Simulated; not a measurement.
# RbFeF3: which magnetic order is lowest

Aim: find out whether RbFeF3 carries moments, and which collinear order costs least.

Calculated with an electronic-structure code; PBEsol with U = 4.5 eV on Fe d; plane-wave spin-polarised DFT, collinear, default PAW files, self-consistent single point.

## (1) The starting structure

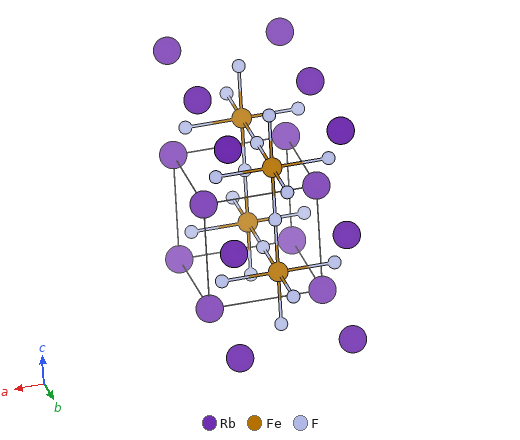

Start, viewed from a free direction; rubidium purple, iron orange, fluorine light blue. 1×2×2 cells are drawn. Some periodic images of atoms are drawn too.

## (2) Start 1: ferro +

The first start has every moment pointing the same way.

input.yaml reads:

```yaml
crystal:
  lattice:
    - [4.220695, 0.0, 0.0]
    - [0.0, 4.220695, 0.0]
    - [0.0, 0.0, 4.220695]
  atoms:
    - { symbol: Rb, position: [0.0, 0.0, 0.0] }
    - { symbol: Fe, position: [0.5, 0.5, 0.5], spin: 4.0 }
    - { symbol: F, position: [0.0, 0.5, 0.5] }
    - { symbol: F, position: [0.5, 0.0, 0.5] }
    - { symbol: F, position: [0.5, 0.5, 0.0] }
magnetization:
  spin_polarized: true
kpoints:
  mp_grid: { grid: [6, 6, 6] }
hamiltonian:
  xc: pbesol
  hubbard:
    sites: [{ species: Fe, l: d, u_eff: 4.5 }]
    projectors: ortho-atomic
scf:
  occupations: { method: fermi_dirac, width: 0.1 }
checkpoint:
  write: ground.run
  compress: false
  write_wavefunctions: false
  write_every: 100000
```

Run with:

```console
> dft run input.yaml --threads 8 --pin off --max-ram 15360MiB --backend cpu --events-out ev --progress --plain --runs-dir out
```

Numbers of over 12 decimals in the logs are rounded to 6 here.

Output:

```text
Engine: dft, x86_64-unknown-linux-gnu
Pseudopotentials: kind: paw
Pseudopotential: Rb, paw, valence charge 9, recommended cutoff 420 eV (normal), Rb.paw
Pseudopotential: Fe, paw, valence charge 16, recommended cutoff 420 eV (normal), Fe.paw
Pseudopotential: F, paw, valence charge 7, recommended cutoff 420 eV (normal), F.paw
Functional definition: PBEsol
  exchange = pbesol_x
  correlation = pbesol_c
Crystal: 5 atoms, lattice volume = 75.189 Å³
Basis set: ecut = 420 eV, 1419 PW (Γ)
Bands: 30, of which v1, the nominal top of the filled ones, is band 23 counted from 1 (22 counted from 0)
Symmetry: 48 space group operations
Space group: Pm-3m (ITA 221), of the structure as read, at distance tolerance 4.2e-5 Å
Magnetic group: BNS 221.92 (UNI 1594), of the structure as read, at distance tolerance 4.2e-5 Å
k-points: 20 of 216
Non-local potential: Rb, projectors of the file, l = 0: 3, l = 1: 2, l = 2: 2
Non-local potential: Fe, projectors of the file, l = 0: 3, l = 1: 2, l = 2: 3, l = 3: 1
Non-local potential: F, projectors of the file, l = 0: 2, l = 1: 2, l = 2: 1
PAW form: soft (Blöchl's): semilocal exchange-correlation on the pseudo side does not see the compensation charge
PAW frozen core: Rb, regenerated for the run's functional, and the local potential with it (the file was generated under x = pbe(κ = 0.804, μ = 0.219515), c = pbe(β = 0.066725))
PAW frozen core: Fe, regenerated for the run's functional, and the local potential with it (the file was generated under x = pbe(κ = 0.804, μ = 0.219515), c = pbe(β = 0.066725))
PAW frozen core: F, regenerated for the run's functional, and the local potential with it (the file was generated under x = pbe(κ = 0.804, μ = 0.219515), c = pbe(β = 0.066725))
PAW one-centre angular grid: Rb, 110 points (default); XC on 64 Gauss nodes
PAW one-centre angular grid: Fe, 590 points (default); XC on 64 Gauss nodes
PAW one-centre angular grid: F, 110 points (default); XC on 64 Gauss nodes
Initial density: superposition of atomic densities (chi_scale 0.1, normalization cell, long waves kept (reshape's long-wave potential 0.00 eV rms))
Starting moments: Σ|m| = 4 μB on 1 of 5 sites
Initial wavefunctions: pseudopotential atomic-orbital guess
Functional: x = pbesol(κ = 0.804, μ = 0.123457), c = pbesol(β = 0.046)
SCF iter   1: F=—  HF=-10083.497750 eV  |F-HF|=—  |Δ(HF+E_count)|=         —  Δρ=4.08e-1 (↑1.59e-1 ↓4.08e-1)  dr2=2.06e2  dr2_m=1.64e1  M=1.048 μB ∫|m|=1.057 μB  β_m=0.30  ethr=3.10e-3  ⟨swp⟩=6.1  Hψ=5171  notcnv=0
preconditioner: auto → Kerker (q_TF=auto, 2.514 Å⁻¹)  [metal: Δε(μ)=0.016 eV  Ē_g=13.198 eV  σ=0.100 eV  W_gap=0.04  n_scr=18 (ndim 8)  ℏωp=25.7 eV  f_vac=0.009  D(μ)=8.84/eV (n_scr^D=122)]
spin=Collinear: Kerker preconditioning applied to the charge; magnetization (m = ρ↑ − ρ↓) channel mixes plain (no charge-response kernel on spin).
SCF iter   2: F=—  HF=-10069.605164 eV  |F-HF|=—  |Δ(HF+E_count)|=    1.39e1  Δρ=1.11e-1 (↑5.53e-2 ↓1.11e-1)  dr2=9.03e0  dr2_m=1.55e0  M=4.204 μB ∫|m|=4.207 μB  β_m=1.00  ethr=3.10e-3  ⟨swp⟩=4.0  Hψ=3538  notcnv=0  defer=41
SCF iter   3: F=—  HF=-10067.593824 eV  |F-HF|=—  |Δ(HF+E_count)|=    2.01e0  Δρ=3.45e-2 (↑3.34e-2 ↓3.45e-2)  dr2=2.16e0  dr2_m=2.51e-3  M=4.025 μB ∫|m|=4.032 μB  β_m=0.30  ethr=3.10e-3  ⟨swp⟩=3.2  Hψ=2863  notcnv=0  defer=2
SCF iter   4: F=—  HF=-10067.904881 eV  |F-HF|=—  |Δ(HF+E_count)|=   3.11e-1  Δρ=1.75e-2 (↑1.75e-2 ↓1.12e-2)  dr2=5.78e-1  dr2_m=3.16e-2  M=4.000 μB ∫|m|=4.007 μB  β_m=1.00  ethr=3.10e-3  ⟨swp⟩=3.4  Hψ=2864  notcnv=0  defer=20
SCF iter   5: F=—  HF=-10067.940520 eV  |F-HF|=—  |Δ(HF+E_count)|=   3.56e-2  Δρ=9.04e-3 (↑9.04e-3 ↓5.56e-3)  dr2=1.48e-1  dr2_m=5.73e-3  M=4.000 μB ∫|m|=4.012 μB  β_m=1.00  ethr=1.26e-3  ⟨swp⟩=3.4  Hψ=2395  notcnv=0  defer=31
SCF iter   6: F=—  HF=-10067.968534 eV  |F-HF|=—  |Δ(HF+E_count)|=   2.80e-2  Δρ=7.02e-3 (↑6.96e-3 ↓7.02e-3)  dr2=1.33e-1  dr2_m=8.94e-4  M=4.000 μB ∫|m|=4.016 μB  β_m=1.00  ethr=3.22e-4  ⟨swp⟩=2.9  Hψ=2543  notcnv=0  defer=33
SCF iter   7: F=—  HF=-10068.004465 eV  |F-HF|=—  |Δ(HF+E_count)|=   3.59e-2  Δρ=1.48e-3 (↑1.48e-3 ↓1.38e-3)  dr2=5.67e-3  dr2_m=2.54e-4  M=4.000 μB ∫|m|=4.013 μB  β_m=0.30  ethr=2.89e-4  ⟨swp⟩=2.2  Hψ=2385  notcnv=0  defer=28
Mixer restart at iter 7: flushing history
spin-set hold released at iteration 7 (site moments contracting): the magnetisation degrees of freedom join the quasi-Newton model from the next iteration; the mixer history was flushed
SCF iter   8: F=—  HF=-10068.029464 eV  |F-HF|=—  |Δ(HF+E_count)|=   2.50e-2  Δρ=1.89e-3 (↑1.89e-3 ↓9.38e-4)  dr2=4.53e-3  dr2_m=3.99e-4  M=4.000 μB ∫|m|=4.013 μB  β_m=0.65  ethr=1.23e-5  ⟨swp⟩=2.0  Hψ=2148  notcnv=0  defer=28
SCF iter   9: F=—  HF=-10068.057955 eV  |F-HF|=—  |Δ(HF+E_count)|=   2.85e-2  Δρ=9.16e-4 (↑6.36e-4 ↓9.16e-4)  dr2=2.09e-3  dr2_m=3.59e-5  M=4.000 μB ∫|m|=4.015 μB  β_m=0.61  ethr=9.86e-6  ⟨swp⟩=2.0  Hψ=2175  notcnv=0  defer=28
[...]
SCF 1 converged in 15 iterations: F = -10068.057402 eV  dr2 = 1.64e-8
  greatest PAW one-centre occupation: 1.005 electrons in one spin orbital (limit 2), on the Fe atom at site 1 (counted from 0), in its partial waves of l = 1
Symmetry: 12 space group operations
k-points: 32 of 216
Initial density: read from a saved state, or passed on in memory by an earlier SCF of this step, an earlier step, the calling program or the single point that the run made first
Starting moments: Σ|m| = 4 μB on 1 of 5 sites; this step starts from the density that it was given
[...]
preconditioner: auto → Resta (q_TF=auto, 2.514 Å⁻¹)  ε∞=3.9  [insulator: Δε(μ)=2.858 eV  Ē_g=15.626 eV  σ=0.100 eV  W_gap=1.00  n_scr=18 (ndim 8)  ℏωp=26.4 eV  f_vac=0.054  D(μ)=0.00/eV (n_scr^D=0)  ε∞_Penn≈3.9]
spin=Collinear: Resta preconditioning applied to the charge; magnetization (m = ρ↑ − ρ↓) channel mixes plain (no charge-response kernel on spin).
[...]
SCF 2 converged in 6 iterations: F = -10069.227106 eV  dr2 = 7.63e-9
  greatest PAW one-centre occupation: 1.006 electrons in one spin orbital (limit 2), on the Fe atom at site 1 (counted from 0), in its partial waves of l = 1
Symmetry: 8 space group operations
k-points: 52 of 216
[...]
spin=Collinear: Resta preconditioning applied to the charge; magnetization (m = ρ↑ − ρ↓) channel mixes plain (no charge-response kernel on spin).
[...]
SCF 3 converged in 6 iterations: F = -10069.246615 eV  dr2 = 2.83e-8
[...]
eigensolver tolerance schedule: the retry pair's looser diagonalisation over-reported the residual by 3820.73 of it (diagonalisation noise at 0.46 of the residual, at the tolerance the schedule requests for it); recorded, not acted on — ethr = c·dr2/N_el stays at c = 1.0e-1
preconditioner: auto → Resta (q_TF=auto, 2.514 Å⁻¹)  ε∞=3.9  [insulator: Δε(μ)=2.911 eV  Ē_g=15.614 eV  σ=0.100 eV  W_gap=1.00  n_scr=18 (ndim 8)  ℏωp=26.4 eV  f_vac=0.054  D(μ)=0.00/eV (n_scr^D=0)  ε∞_Penn≈3.9]
spin=Collinear: Resta preconditioning applied to the charge; magnetization (m = ρ↑ − ρ↓) channel mixes plain (no charge-response kernel on spin).
SCF iter   2: F=—  HF=-10069.246615 eV  |F-HF|=—  |Δ(HF+E_count)|=   1.32e-6  Δρ=2.69e-6 (↑2.69e-6 ↓1.18e-6)  dr2=2.74e-9  dr2_m=1.66e-9  M=4.000 μB ∫|m|=4.008 μB  β_m=0.37  ethr=6.65e-11  ⟨swp⟩=6.4  Hψ=12914  notcnv=0
SCF iter   3: F=-10069.246615 eV  HF=-10069.246615 eV  |F-HF|=1.16e-10  |Δ(HF+E_count)|=   1.03e-9  Δρ=9.28e-7 (↑9.28e-7 ↓8.32e-7)  dr2=2.34e-10  dr2_m=4.25e-10  M=4.000 μB ∫|m|=4.008 μB  ethr=5.95e-12  ⟨swp⟩=1.0  Hψ=9047  notcnv=0
SCF 4 converged in 3 iterations: F = -10069.246615 eV  dr2 = 2.34e-10
Symmetry: 4 space group operations
k-points: 80 of 216
Initial wavefunctions: those read from a saved state, or passed on in memory by an earlier step or the calling program
iter 1 solved again at ethr=1.00e-12 eV; its pass at ethr=2.17e-6 eV (dr2=2.35e-10 eV) is discarded
SCF iter   1: F=—  HF=-10069.246615 eV  |F-HF|=—  |Δ(HF+E_count)|=         —  Δρ=9.28e-7 (↑9.28e-7 ↓8.33e-7)  dr2=2.35e-10  dr2_m=4.25e-10  M=4.000 μB ∫|m|=4.008 μB  ethr=1.00e-12  ⟨swp⟩=1.0  Hψ=23568  notcnv=0
spin=Collinear: Resta preconditioning applied to the charge; magnetization (m = ρ↑ − ρ↓) channel mixes plain (no charge-response kernel on spin).
SCF iter   2: F=—  HF=-10069.246615 eV  |F-HF|=—  |Δ(HF+E_count)|=   8.27e-9  Δρ=1.60e-5 (↑1.09e-5 ↓1.60e-5)  dr2=1.32e-7  dr2_m=5.55e-8  M=4.000 μB ∫|m|=4.008 μB  ethr=2.17e-6  ⟨swp⟩=1.0  Hψ=16773  notcnv=0
SCF iter   3: F=-10069.246615 eV  HF=-10069.246615 eV  |F-HF|=4.09e-9  |Δ(HF+E_count)|=   2.83e-9  Δρ=2.43e-6 (↑2.43e-6 ↓1.79e-6)  dr2=4.62e-9  dr2_m=9.15e-10  M=4.000 μB ∫|m|=4.008 μB  ethr=2.17e-10  ⟨swp⟩=1.0  Hψ=10282  notcnv=0
an SCF along what the orbitals of the run's state read of its open shells (or to have them read: on a GPU, or by another smearing), with 44 of the crystal's symmetry operations given up (80 k-points in place of 20), reached no lower state that the run goes on to. This is no proof of a minimum
k-points: 68 of 216
iter 1 solved again at ethr=1.00e-12 eV; its pass at ethr=2.17e-6 eV (dr2=2.35e-10 eV) is discarded
SCF iter   1: F=—  HF=-10069.246615 eV  |F-HF|=—  |Δ(HF+E_count)|=         —  Δρ=9.28e-7 (↑9.28e-7 ↓8.33e-7)  dr2=2.35e-10  dr2_m=4.25e-10  M=4.000 μB ∫|m|=4.008 μB  ethr=1.00e-12  ⟨swp⟩=1.0  Hψ=20045  notcnv=0
spin=Collinear: Resta preconditioning applied to the charge; magnetization (m = ρ↑ − ρ↓) channel mixes plain (no charge-response kernel on spin).
SCF iter   2: F=—  HF=-10069.246615 eV  |F-HF|=—  |Δ(HF+E_count)|=   3.65e-7  Δρ=1.71e-5 (↑7.80e-6 ↓1.71e-5)  dr2=1.73e-7  dr2_m=2.15e-8  M=4.000 μB ∫|m|=4.008 μB  ethr=2.17e-6  ⟨swp⟩=1.0  Hψ=14278  notcnv=0
SCF iter   3: F=-10069.246615 eV  HF=-10069.246615 eV  |F-HF|=1.27e-11  |Δ(HF+E_count)|=   3.60e-7  Δρ=6.24e-7 (↑6.24e-7 ↓3.70e-7)  dr2=2.35e-10  dr2_m=8.97e-11  M=4.000 μB ∫|m|=4.008 μB  ethr=2.17e-10  ⟨swp⟩=1.0  Hψ=8704  notcnv=0
an SCF along what the orbitals of the run's state read of its open shells (or to have them read: on a GPU, or by another smearing), with 44 of the crystal's symmetry operations given up (68 k-points in place of 20), reached no lower state that the run goes on to. This is no proof of a minimum
SCF converged after 3 iterations
Magnetization: 4.0000 μB (25.0000 up, 21.0000 down)
Absolute magnetization: 4.0083 μB (∫|ρ↑−ρ↓|, with the PAW one-centre terms)
Spin contamination: 0.0044 ħ² per cell (⟨S²⟩ above its minimum at these occupations)
Per-site moments (μB) at R_I (Å): [(-7.276962355749719e-5, 1.231099), (3.502701, 0.870518), (0.048690, 0.870518), (0.040812, 0.870518), (0.048690, 0.870518)]
Free energy (F): -10069.246615 eV
Harris-Foulkes:  -10069.246615 eV  (|F-HF|=1.16e-10)
Internal energy: -10069.246615 eV  (E = F + TS)
E sigma→0 (E₀):  -10069.246615 eV
Entropy (-TS):   -0.000000 eV (-0.000 meV/atom)
Fermi energy:    7.515422 eV
--- Per-component energies (eV) ---
  E_band       = -541.935429
  E_kinetic    = 1147.496773
  E_local      = -5552.099652  (includes V_loc(G=0)·N_el)
  E_nonlocal   = 632.293967
  E_hartree    = 2185.186125
  E_xc         = -477.427607
  E_vxc        = -585.478731  (∫ρ·V_xc dr)
  E_hubbard    = 0.504570  (on-site DFT+U / exact-exchange correction)
  E_vhub       = -12.971100  (the Hubbard potential's part of the band-sum identity)
  E_paw        = -4491.388076  (= ΣΔE_a)
  E_vpaw       = -541.555637  (= ΣTr[D̂ρ^β])
  E_aug_tail   = 0.006406  (compensation charges beyond the density's cutoff)
  E_ewald      = -3514.249323
  E_core_change = 0.430200  (= ΣΔE_core)
  E_smearing   = -0.000000  (= −TS)
  E_closure    = -0.000000  (closes the sum)
  Σ components = -10069.246615   (vs F -10069.246615, Δ=0.00e0)
--- Band table (eV; the first three rows and the last of 104) ---
  k-point 0 ↑: bands = [... 19 lower, 2.5946, 2.5982, 2.7016, 2.8632, 2.8821, 2.9158, 8.8533, 12.7492, ... 3 higher]
  k-point 1 ↑: bands = [... 19 lower, 2.5878, 2.7067, 2.7184, 2.8914, 3.0431, 3.1315, 9.3466, 12.9802, ... 3 higher]
  k-point 2 ↑: bands = [... 19 lower, 2.5046, 2.6539, 2.7427, 3.0224, 3.4672, 3.5232, 10.5683, 13.1301, ... 3 higher]
  k-point 51 ↓: bands = [... 19 lower, 3.2207, 5.9425, 9.9517, 10.0544, 11.0250, 11.7544, 12.7657, 12.8197, ... 3 higher]
Occupation matrices written to <dir>
```

The job ended after 34 s (8 threads of Intel Xeon at 2.70GHz, shared host; peak memory 1.2 GiB; 3.4 min of CPU time).

Site moment by atom:

| atom | site moment (μB) |
| --- | --- |
| Rb1 | 0.00 |
| Fe2 | 3.50 |
| F3 | 0.05 |
| F4 | 0.04 |
| F5 | 0.05 |

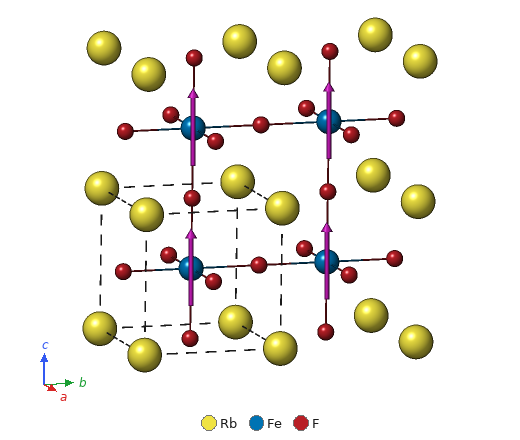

Site moment as arrows, the longest 3.50 μB. Up and down stand for the sign. Arrows give size and sign along the axis of quantisation, drawn up and down the page. 1×2×2 cells are drawn. Some periodic images of atoms are drawn too.

The run ends ferromagnetic, with moments up to 3.50 μB.

## (3) Order 2, typed as antiferro q=(1/2,1/2,1/2) +−

Wavevectors q are in fractions of the reciprocal vectors of the first cell as typed.

Now an order with opposed moments, at the same cutoff and smearing.

The shells start from the occupation matrices of the lowest run so far, in the hope that the orders share one orbital state.

The cell is doubled to 10 atoms to hold this order.

input.yaml reads:

```yaml
crystal:
  lattice:
    - [8.44139, 0.0, 0.0]
    - [4.220695, 4.220695, 0.0]
    - [4.220695, 0.0, 4.220695]
  atoms:
    - { symbol: Rb, position: [0.0, 0.0, 0.0] }
    - { symbol: Rb, position: [0.5, 0.0, 0.0] }
    - { symbol: Fe, position: [0.75, 0.5, 0.5], spin: 4.0 }
    - { symbol: Fe, position: [0.25, 0.5, 0.5], spin: -4.0 }
    - { symbol: F, position: [0.5, 0.5, 0.5] }
    - { symbol: F, position: [0.0, 0.5, 0.5] }
    - { symbol: F, position: [0.0, 0.0, 0.5] }
    - { symbol: F, position: [0.5, 0.0, 0.5] }
    - { symbol: F, position: [0.0, 0.5, 0.0] }
    - { symbol: F, position: [0.5, 0.5, 0.0] }
magnetization:
  spin_polarized: true
kpoints:
  mp_grid: { grid: [3, 6, 6] }
hamiltonian:
  xc: pbesol
  hubbard:
    occupation_matrices:
      a1_more:
        matrix:
          - [0.9967, 0.0, 0.0, 0.0, 0.0]
          - [0.0, 0.998, 0.0, 0.0, 0.0]
          - [0.0, 0.0, 0.998, 0.0, 0.0]
          - [0.0, 0.0, 0.0, 0.9967, 0.0]
          - [0.0, 0.0, 0.0, 0.0, 0.998]
      a1_less:
        matrix:
          - [0.0851, 0.0021, 0.0, -0.0023, 0.0]
          - [0.0021, 0.0291, 0.0, 0.0036, 0.0]
          - [0.0, 0.0, 0.5128, 0.0, -0.4826]
          - [-0.0023, 0.0036, 0.0, 0.0824, 0.0]
          - [0.0, 0.0, -0.4826, 0.0, 0.5128]
    sites:
      - { site: 2, l: d, u_eff: 4.5, starting_ns: [{ spin: up, occupation_matrix: a1_more }, { spin: down, occupation_matrix: a1_less }] }
      - { site: 3, l: d, u_eff: 4.5, starting_ns: [{ spin: up, occupation_matrix: a1_less }, { spin: down, occupation_matrix: a1_more }] }
    projectors: ortho-atomic
scf:
  occupations: { method: fermi_dirac, width: 0.1 }
  lower_state_search: "off"
checkpoint:
  write: ground.run
  compress: false
  write_wavefunctions: false
  write_every: 100000
output:
  write_density: true
  write_potential: true
  elf: true
  volumetric_format: npy
```

Output:

```text
Warning: crystal.symmetry: narrowed to the stabiliser of the occupation matrices — unitary ops 48 → 4, anti-unitary 48 → 4; lowered by the specified shells (site 2, l: d), (site 3, l: d); largest admitted image defect 4.4e-16, smallest excluded 3.3e-5 — at a rounding scale rather than a splitting's, so precision (not physics) most likely lowered the group: (i) a fixed point transcribed at too few decimals — re-emit the block at full precision (to 7 decimals or more, rounded to nearest) from a symmetrised source (a converged report's `n_mat` / `n_mat_spinor`) (of a frozen-density pass: in the run whose state it reads); [rest of the remark cut]
[...]
Crystal: 10 atoms, lattice volume = 150.377 Å³
Basis set: ecut = 420 eV, 2891 PW (Γ)
Bands: 60, of which v1, the nominal top of the filled ones, is band 46 counted from 1 (45 counted from 0)
Symmetry: 4 space group operations
k-points: 40 of 108
[...]
Starting moments: Σ|m| = 8 μB on 2 of 10 sites
[...]
SCF iter   1: F=—  HF=-20165.892599 eV  |F-HF|=—  |Δ(HF+E_count)|=         —  Δρ=2.93e-1 (↑2.93e-1 ↓2.93e-1)  dr2=3.74e2  dr2_m=2.80e1  M=0.000 μB ∫|m|=1.610 μB  β_m=0.30  ethr=3.10e-3  ⟨swp⟩=6.5  Hψ=9412  notcnv=0  defer=55
[...]
SCF iter  13: F=-20138.555761 eV  HF=-20138.555761 eV  |F-HF|=7.10e-9  |Δ(HF+E_count)|=   4.93e-9  Δρ=2.22e-6 (↑2.22e-6 ↓2.22e-6)  dr2=1.76e-8  dr2_m=1.42e-10  M=0.000 μB ∫|m|=7.732 μB  ethr=6.45e-11  ⟨swp⟩=1.0  Hψ=6194  notcnv=0
SCF 1 converged in 13 iterations: F = -20138.555761 eV  dr2 = 1.76e-8
[...]
SCF converged after 13 iterations
an eigenvalue changed by more than its tolerance at an iteration that met the thresholds in force, so the SCF went on 1 time: the last check found none over its tolerance
Magnetization: 0.0000 μB (46.0000 up, 46.0000 down)
Absolute magnetization: 7.7341 μB (∫|ρ↑−ρ↓|, with the PAW one-centre terms)
[...]
Per-site moments (μB) at R_I (Å): [(7.344427475089388e-18, 1.231099), (-7.34442747508933e-18, 1.231099), (3.480139, 0.870518), (-3.480139, 0.870518), (-3.4399260379542327e-16, 0.870518), (3.9949147980379544e-16, 0.870518), (-2.0992148106748815e-16, 0.870518), (2.0992148106748795e-16, 0.870518), (3.790400714410403e-17, 0.870518), (-3.7820265840727393e-17, 0.870518)]
Free energy (F): -20138.555761 eV
[...]
Internal energy: -20138.555761 eV  (E = F + TS)
E sigma→0 (E₀):  -20138.555761 eV
Entropy (-TS):   -0.000000 eV (-0.000 meV/atom)
Fermi energy:    7.553008 eV
[...]
--- Specified on-site occupations, and those of the state reported ---
  electrons in the specified blocks: 12.4192 specified, 12.4530 found
  site 3 (l=d) ↑: largest change of an orbital's occupation 0.0079; electrons 1.2222 specified, 1.2377 found; spectral distance 0.0105
  site 2 (l=d) ↓: largest change of an orbital's occupation 0.0079; electrons 1.2222 specified, 1.2377 found; spectral distance 0.0105
[...]
--- Band table (eV; the first three rows and the last of 80) ---
  k-point 0 ↑: bands = [... 42 lower, 3.3834, 3.8377, 4.1968, 5.5881, 9.1534, 9.6407, 9.7719, 10.4311, ... 10 higher]
  k-point 1 ↑: bands = [... 42 lower, 3.5159, 3.8515, 4.1931, 5.5776, 9.5842, 9.6725, 9.7776, 10.3529, ... 10 higher]
  k-point 2 ↑: bands = [... 42 lower, 3.6351, 3.6832, 4.1516, 5.5744, 9.6374, 9.7972, 9.9855, 10.9274, ... 10 higher]
  k-point 39 ↓: bands = [... 42 lower, 3.7470, 3.8065, 4.1410, 5.5773, 9.6107, 9.7986, 10.1335, 10.9118, ... 10 higher]
Occupation matrices written to <dir>
```

Wall time 8.4 s (8 threads); peak memory 1.2 GiB.

Site moment by atom:

| atom | site moment (μB) |
| --- | --- |
| Rb1 | 0.00 |
| Rb2 | 0.00 |
| Fe3 | 3.48 |
| Fe4 | -3.48 |
| F5 | 0.00 |
| F6 | 0.00 |
| F7 | 0.00 |
| F8 | 0.00 |
| F9 | 0.00 |
| F10 | 0.00 |

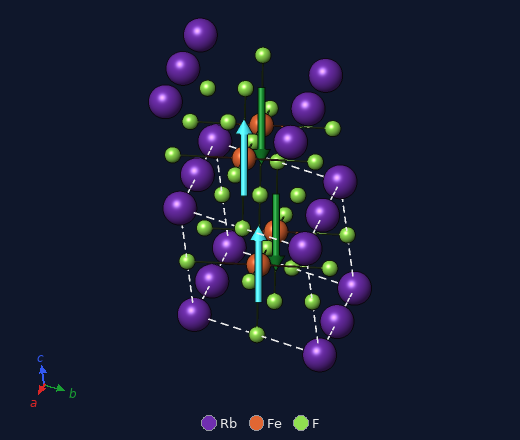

Site moment as arrows, the longest 3.48 μB. Up and down stand for the sign. Arrows give size and sign along the axis of quantisation, drawn up and down the page. The two directions have two colours. 1×1×2 cells are drawn. Some periodic images of atoms are drawn too.

The run ends antiferromagnetic, with moments up to 3.48 μB, 6.25 meV an atom below the first run in free energy.

(Part 1 of 2 ends here.)

[Logs and program files are shortened in this print: banners, set-up blocks, solver, clock and traceback lines can be left out without a mark of their own.]

[Logs are printed without paths, hosts, clocks, repeated set-up lines and the standing remarks that a program may print on its own settings, such as how far it seeks lower states.]

[Hosts, paths, dates, database ids (printed as entryN), source tags and the programs' standing remarks are cut or masked in the printed files.]

[Where a cell is said to come from a database of computed structures, the database is the Materials Project.]
